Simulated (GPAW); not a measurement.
# How the form of the self-energy moves the gap of AlP (F-43m)

Wanted: the gap of AlP (F-43m) under several approximations, with cost.

Program: GPAW 26.7.0. Level of theory: PBE and many-body steps on it, plane waves. Results are calculated unless marked as measured.

## (1) Starting point

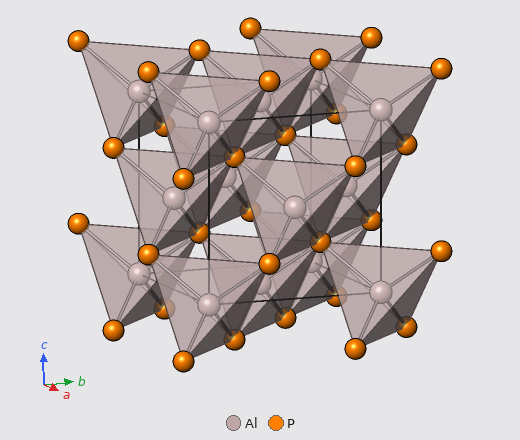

Start, viewed slightly off an axis; aluminium light grey, phosphorus orange. This picture shows the conventional cell, with its axes. Some periodic images of atoms are drawn too.

Coordinates:

```
Al P
1.0
     0.00000    2.73648    2.73648
     2.73648    0.00000    2.73648
     2.73648    2.73648    0.00000
Al P
1 1
Direct
  0.00000 0.00000 0.00000
  0.75000 0.75000 0.75000
```

The cell and positions are those that the Materials Project relaxed with its own functionals (PBE, PBE+U or r2SCAN), kept fixed.

## (2) Empty states on the mesh, 6×6×6 mesh, 225 bands

This step: GPAW 26.7.0; DFT, PBE, plane waves, PAW.

The sums over transitions need many empty states on a uniform mesh; this step solves for them.

The input, run.py:

```python
import json
import numpy as np
from gpaw.mpi import world
from gpaw import GPAW

calc = GPAW('gs.gpw').fixed_density(kpts={'size': (6, 6, 6), 'gamma': True},
    parallel={'domain': 1, 'band': 1},
    txt='nscf.txt')
calc.diagonalize_full_hamiltonian(nbands=225)
calc.write('full.gpw', mode='all')
res = {}
kpts = calc.get_ibz_k_points()
res['kpts'] = kpts
res['eigenvalues'] = [calc.get_eigenvalues(kpt=k) for k in range(len(kpts))]
res['n_electrons'] = calc.get_number_of_electrons()

if world.rank == 0:
    with open('result.json', 'w') as f:
        json.dump(res, f, default=lambda x: x.tolist())
```

Run with:

```console
$ mpirun -n 8 gpaw python run.py
```

Numbers of over 12 decimals in the logs are rounded to 6 here.

Output:

```text
Diagonalizing LCAO Hamiltonian
Converting LCAO to pw mode
convergence criteria:
- Maximum integral of absolute [eigenst]ate change: 4e-08 eV^2 / valence electron
maximum number of iterations: 100

SCF iterations
|iter     |     time |      energy | eigst |  dens |
|iter:   1|  |             | +1.10 |       |
|iter:   2|  |             | -0.06 |       |
|iter:   3|  |             | -1.63 |       |
|iter:   4|  |             | -3.10 |       |
|iter:   5|  |             | -4.35 |       |
|iter:   6|  |             | -5.53 |       |
|iter:   7|  |             | -6.69 |       |
|iter:   8|  |             | -7.74c|       |
SCF steps: 8
  __  _  _
 | _ |_)|_||  |
 |__||  | ||/\| - 26.7.0

Input parameters:
  mode=PW(ecut=450.000000),
  convergence={'density': 1e-06, 'bands': -3},
  gpts=array([20, 20, 20]),
  kpts=MonkhorstPack(size=(6, 6, 6), gamma=True),
  maxiter=100,
  nbands=11,
  occupations=Occupations(name='fermi-dirac', width=0.001, fixmagmom=False),
  parallel={'domain': 1, 'band': 1},
  xc=XC(name='PBE')
Matrix size: 897x897
# Writing to full.gpw (mode='all')
  [... matrices ...]

timing:  # [seconds]
  Total: 0.802  # ━━━━━━━━━━━━━━━━━━━━━━━━━━━━━━━━━━━━━━━━━━━━━━━━━━━━━━━━━━━
```

The job ended after 3.5 s (8 MPI ranks of AMD EPYC 9R45, shared host; peak memory 1.1 GiB; 26 s of CPU time).

This step gave:

* gap: 1.591 eV
* k of the valence top: 0, 0, 0
* k of the conduction bottom: 0.5, 0.5, 0
* least direct gap: 3.240 eV
* k points computed: 16
* lowest point of the top converged band, above the valence top: 164.4780 eV

On this mesh the gap is 1.591 eV.

## (3) G0W0, Godby-Needs plasmon pole

G0W0 replaces the xc potential by the self-energy, built once from these orbitals. Only a window of levels is corrected, while the sums run over the empty bands that the input names.

This step: G0W0 with a vertex from the rALDA kernel on PBE, plane waves, PAW.

The input, run.py:

```python
import json
import numpy as np
from gpaw.mpi import world
from gpaw.response.g0w0 import G0W0

gw = G0W0('full.gpw',
    filename='gw',
    kpts=[0, 12],
    bands=(2, 6),
    ecut=175,
    nbands=215,
    integrate_gamma='WS',
    ppa=True,
    xc='rALDA',
    fxc_mode=None,
    fxc_modes=['GWP', 'GWS', 'GWG'],
    do_GW_too=True)
gw.calculate()
res = {mode: {k: v for k, v in r.items() if k != 'sigma_eskwn'}
       for mode, r in gw.all_results.items()}

if world.rank == 0:
    with open('result.json', 'w') as f:
        json.dump(res, f, default=lambda x: x.tolist())
```

Run with:

```console
$ mpirun -n 8 gpaw python run.py
```

Output:

```text
Using integrator: PointIntegrator
FrequencyGridDescriptor(from 0.000+0.000j to 0.000+27.211j eV, 2 points)
Nonperiodic BCs:  [False False False]
Using integrator: PointIntegrator
FrequencyGridDescriptor(from 0.000+0.000j to 0.000+27.211j eV, 2 points)
Nonperiodic BCs:  [False False False]
  ___  _ _ _
 |   || | | |
 | | || | | |
 |__ ||_____|
 |___|

BZ k-points: Symmetries present (total): 24

  [... matrices ...]
216 k-points: 6 x 6 x 6 Monkhorst-Pack grid + [1/12,1/12,1/12]
16 k-points in the irreducible part of the Brillouin zone
       k-points in crystal coordinates                weights
   0:     0.00000000    0.00000000    0.00000000          1/216
   1:     0.16666667    0.16666667    0.00000000          6/216
   2:     0.16666667    0.16666667    0.16666667          8/216
   3:     0.33333333    0.16666667    0.16666667         12/216
   4:     0.33333333    0.33333333   -0.33333333         12/216
   5:     0.33333333    0.33333333    0.00000000          6/216
   6:     0.33333333    0.33333333    0.16666667         24/216
   7:     0.33333333    0.33333333    0.33333333          8/216
   8:     0.50000000    0.33333333   -0.33333333         24/216
   9:     0.50000000    0.33333333   -0.16666667         12/216
          ...
  15:     0.50000000    0.50000000    0.50000000          4/216

Distributing spins, k-points and bands (1 x 2 x 4) over 8 processes
Number of blocks: 1

Quasi particle states:
k-points (IBZ indices): [0, 12]
Band range: (2, 6)
  [... matrices ...]
Computational parameters:
Plane wave cut-off: 175 eV
Number of bands: 215
Coulomb cutoff: None
Broadening: 0.1 eV

fxc modes: GW, GWG, GWP, GWS
Kernel: rALDA
Using Godby-Needs plasmon-pole approximation:
  Fitting energy: i*E0, E0 = 1.000 Hartree
Summing all q:

Calculating screened Coulomb potential
No Coulomb truncation
FrequencyGridDescriptor(from 0.000+0.000j to 0.000+27.211j eV, 2 points)
Removing empty qpoint cache files...

Calculating chi0 body with:
    Ground state adapter containing:
    Number of spins: 1
    Number of kpoints: 216
    Number of irreducible kpoints: 16
    Number of completely occupied states: 4
    Number of partially occupied states: 4
    Occupied states memory: 0.48828125 M / cpu

    Linear response parametrization:
    q_c: [1.3877787807814457e-17, 1.3877787807814457e-17, 1.3877787807814457e-17]
    Number of frequency points: 2
    Planewave cutoff: 175.0
    Number of bands: 215
    Number of planewaves: 181
    Broadening (eta): 1e-06
    comm.size: 8
    kncomm.size: 8
    blockcomm.size: 1

    Memory estimate of potentially large arrays:
        chi0_wGG: 0.999786 M / cpu
Integrating chi0 body.

Symmetries of q_c:
    Direct symmetries (Uq -> q): 24
    Indirect symmetries (TUq -> q): 24
In total 48 allowed symmetries.

  [... matrices ...]
16 groups of equivalent kpoints. 92.592593% reduction.

Integral kind: response function
Integrating chi0 head and wings.

Symmetries of q_c:
    Direct symmetries (Uq -> q): 24
    Indirect symmetries (TUq -> q): 24
In total 48 allowed symmetries.

  [... matrices ...]
16 groups of equivalent kpoints. 92.592593% reduction.

Integral kind: response function wings
Calculating rALDA kernel at 175.0 eV cutoff
q point 0 complete
q point 1 complete
q point 2 complete
q point 3 complete
q point 4 complete
q point 5 complete
q point 6 complete
q point 7 complete
q point 8 complete
q point 9 complete
q point 10 complete
[... the further q-points ...]

Results:
f:      Occupation numbers
eps:     KS-eigenvalues [eV]
vxc:     KS vxc [eV]
exx:     Exact exchange [eV]
sigma:   Self-energies [eV]
dsigma:  Self-energy derivatives
Z:       Renormalization factors
qp:      QP-energies [eV]

k-point 0 (0): (0.000, 0.000, 0.000)                GWP
band       f     eps     vxc     exx   sigma  dsigma       Z      qp
                                                                  GWP
   2   1.000   4.190 -13.813 -15.774   0.947  -0.315   0.761   3.420
   3   1.000   4.190 -13.813 -15.774   0.947  -0.315   0.761   3.420
   4   0.000   7.431 -13.123  -8.684  -4.372  -0.288   0.776   7.483
   5   0.000   8.739 -11.123  -6.407  -4.534  -0.296   0.772   8.879
                                                                  GWS
   2   1.000   4.190 -13.813 -15.774   1.617  -0.266   0.790   3.919
   3   1.000   4.190 -13.813 -15.774   1.617  -0.266   0.790   3.919
[...]
GWG
[...]
GW
[...]
k-point 1 (12): (0.500, 0.500, 0.000)                GWP
band       f     eps     vxc     exx   sigma  dsigma       Z      qp
                                                                  GWP
[...]
GWS
[...]
GWG
[...]
GW
[...]
3   1.000   2.100 -12.691 -15.570   1.771  -0.313   0.762   1.257
   4   0.000   5.782  -9.062  -5.358  -3.670  -0.250   0.800   5.809
   5   0.000   6.661 -10.172  -6.173  -3.782  -0.256   0.796   6.833
```

The job ended after 4.4 min (8 MPI ranks; peak memory 5.1 GiB).

This step gave:

* gap with the vertex in the polarisability: 2.253 eV
* gap with the vertex in the self-energy: 2.446 eV
* gap with the vertex in both: 2.366 eV
* G0W0 gap on the points computed: 2.338 eV
* least direct G0W0 gap on the computed points: 4.179 eV
* Z at the valence top: 0.7724
* Z at the conduction bottom: 0.8002
* starting gap on the mesh: 1.591 eV
* k of the valence top: 0, 0, 0
* k of the conduction bottom: 0.5, 0.5, 0

The gap on the mesh goes from 1.59 eV to 2.34 eV, a correction of +0.75 eV.

## (4) G0W0 with rALDA vertex

run.py, as its differences from that of step 3:

```diff
@@ -9,4 +9,4 @@
     bands=(2, 6),
-    ecut=175,
-    nbands=215,
+    ecut=105,
+    nbands=100,
     integrate_gamma='WS',
@@ -14,5 +14,3 @@
     xc='rALDA',
-    fxc_mode=None,
-    fxc_modes=['GWP', 'GWS', 'GWG'],
-    do_GW_too=True)
+    fxc_mode='GWG')
 gw.calculate()
```

Run with:

```console
$ mpirun -n 8 gpaw python run.py
```

Output:

```text
Using integrator: PointIntegrator
FrequencyGridDescriptor(from 0.000+0.000j to 0.000+27.211j eV, 2 points)
Nonperiodic BCs:  [False False False]
Using integrator: PointIntegrator
FrequencyGridDescriptor(from 0.000+0.000j to 0.000+27.211j eV, 2 points)
Nonperiodic BCs:  [False False False]
  ___  _ _ _
 |   || | | |
 | | || | | |
 |__ ||_____|
 |___|

BZ k-points: Symmetries present (total): 24

  [... matrices ...]
216 k-points: 6 x 6 x 6 Monkhorst-Pack grid + [1/12,1/12,1/12]
16 k-points in the irreducible part of the Brillouin zone
       k-points in crystal coordinates                weights
   0:     0.00000000    0.00000000    0.00000000          1/216
   1:     0.16666667    0.16666667    0.00000000          6/216
   2:     0.16666667    0.16666667    0.16666667          8/216
[...]
9:     0.50000000    0.33333333   -0.16666667         12/216
          ...
  15:     0.50000000    0.50000000    0.50000000          4/216

Distributing spins, k-points and bands (1 x 2 x 4) over 8 processes
Number of blocks: 1

Quasi particle states:
k-points (IBZ indices): [0, 12]
Band range: (2, 6)
  [... matrices ...]
Computational parameters:
Plane wave cut-off: 105 eV
Number of bands: 100
Coulomb cutoff: None
Broadening: 0.1 eV

fxc modes: GWG
Kernel: rALDA
Using Godby-Needs plasmon-pole approximation:
  Fitting energy: i*E0, E0 = 1.000 Hartree
Summing all q:

Calculating screened Coulomb potential
No Coulomb truncation
FrequencyGridDescriptor(from 0.000+0.000j to 0.000+27.211j eV, 2 points)
Removing empty qpoint cache files...

Calculating chi0 body with:
    Ground state adapter containing:
    Number of spins: 1
    Number of kpoints: 216
    Number of irreducible kpoints: 16
    Number of completely occupied states: 4
[...]
Linear response parametrization:
    q_c: [1.3877787807814457e-17, 1.3877787807814457e-17, 1.3877787807814457e-17]
    Number of frequency points: 2
    Planewave cutoff: 105.0
    Number of bands: 100
    Number of planewaves: 113
    Broadening (eta): 1e-06
    comm.size: 8
    kncomm.size: 8
    blockcomm.size: 1

    Memory estimate of potentially large arrays:
        chi0_wGG: 0.389679 M / cpu
Integrating chi0 body.

Symmetries of q_c:
    Direct symmetries (Uq -> q): 24
    Indirect symmetries (TUq -> q): 24
In total 48 allowed symmetries.

  [... matrices ...]
16 groups of equivalent kpoints. 92.592593% reduction.

Integral kind: response function
Integrating chi0 head and wings.

Symmetries of q_c:
    Direct symmetries (Uq -> q): 24
    Indirect symmetries (TUq -> q): 24
In total 48 allowed symmetries.

  [... matrices ...]
16 groups of equivalent kpoints. 92.592593% reduction.

Integral kind: response function wings
Calculating rALDA kernel at 105.0 eV cutoff
q point 0 complete
q point 1 complete
q point 2 complete
[...]
q point 9 complete
q point 10 complete
[... the further q-points ...]

Results:
f:      Occupation numbers
eps:     KS-eigenvalues [eV]
vxc:     KS vxc [eV]
exx:     Exact exchange [eV]
sigma:   Self-energies [eV]
dsigma:  Self-energy derivatives
Z:       Renormalization factors
qp:      QP-energies [eV]

k-point 0 (0): (0.000, 0.000, 0.000)                GWG
band       f     eps     vxc     exx   sigma  dsigma       Z      qp
                                                                  GWG
   2   1.000   4.190 -13.813 -15.774   1.643  -0.280   0.781   3.942
   3   1.000   4.190 -13.813 -15.774   1.643  -0.280   0.781   3.942
   4   0.000   7.431 -13.123  -8.684  -3.576  -0.254   0.798   8.118
[...]
k-point 1 (12): (0.500, 0.500, 0.000)                GWG
band       f     eps     vxc     exx   sigma  dsigma       Z      qp
                                                                  GWG
[...]
4   0.000   5.782  -9.062  -5.358  -3.087  -0.231   0.812   6.282
   5   0.000   6.661 -10.172  -6.173  -3.221  -0.240   0.806   7.288
```

Wall time 32 s (8 MPI ranks); peak memory 3.5 GiB.

This step gave:

```yaml
quasiparticle_gap_on_the_points_computed: 2.340 eV
least_direct_quasiparticle_gap_on_the_computed_points: 4.176 eV
z_at_the_valence_top: 0.7811
z_at_the_conduction_bottom: 0.8121
starting_gap_on_the_mesh: 1.591 eV
k_of_the_valence_top: 0, 0, 0
k_of_the_conduction_bottom: 0.5, 0.5, 0
```

Against G0W0 in GPAW (6×6×6 mesh, 215 bands, screening to 175 eV, Godby-Needs plasmon pole), the gap moves by +0.002 eV.

## (5) The runs together

Times are wall times on 8 MPI ranks of AMD EPYC 9R45, shared host, good to a factor of about two.

| run | mesh | bands | screening cutoff (eV) | DFT gap (eV) | gap on the mesh (eV) | direct (eV) | time |
| --- | --- | --- | --- | --- | --- | --- | --- |
| G0W0, Godby-Needs plasmon pole | 6×6×6 | 215 | 175 | 1.591 | 2.338 | 4.179 | 4.4 min |
| G0W0 with rALDA vertex | 6×6×6 | 100 | 105 | 1.591 | 2.340 | 4.176 | 32 s |

## (6) Outcome

* G0W0, Godby-Needs plasmon pole: 2.338 eV
* G0W0 with rALDA vertex: 2.340 eV
* known limits: not at the basis limit

What this shows: G0W0 with rALDA vertex: +0.002 eV against G0W0, Godby-Needs plasmon pole, at other bands or cutoff, so not like for like. With the rALDA kernel as a vertex the gap is 2.25 eV (in the polarisability), 2.45 eV (in the self-energy) and 2.37 eV (in both), against 2.34 eV without. Bands and cutoff are finite, so the gap is not at the basis limit. The miss can reach some tenths of an eV and take either sign; the mesh is an error of its own. These stock PAW sets were not made for GW. In the G0W0 runs levels were corrected at 2 k points alone, so a gap called «on the mesh» is the least over those, and an edge elsewhere would be missed.

[Paths, hosts, dates, memory and timing lines, banners, echoed tables and standing remarks are left out of the program output.]

[Logs are printed without paths, hosts, clocks, repeated set-up lines and the standing remarks that a program may print on its own settings, such as how far it seeks lower states.]

[Runs of the session that timed out or met a known fault of the program may be left out.]

[Hosts, paths, dates, database ids (printed as entryN), source tags and the programs' standing remarks are cut or masked in the printed files.]
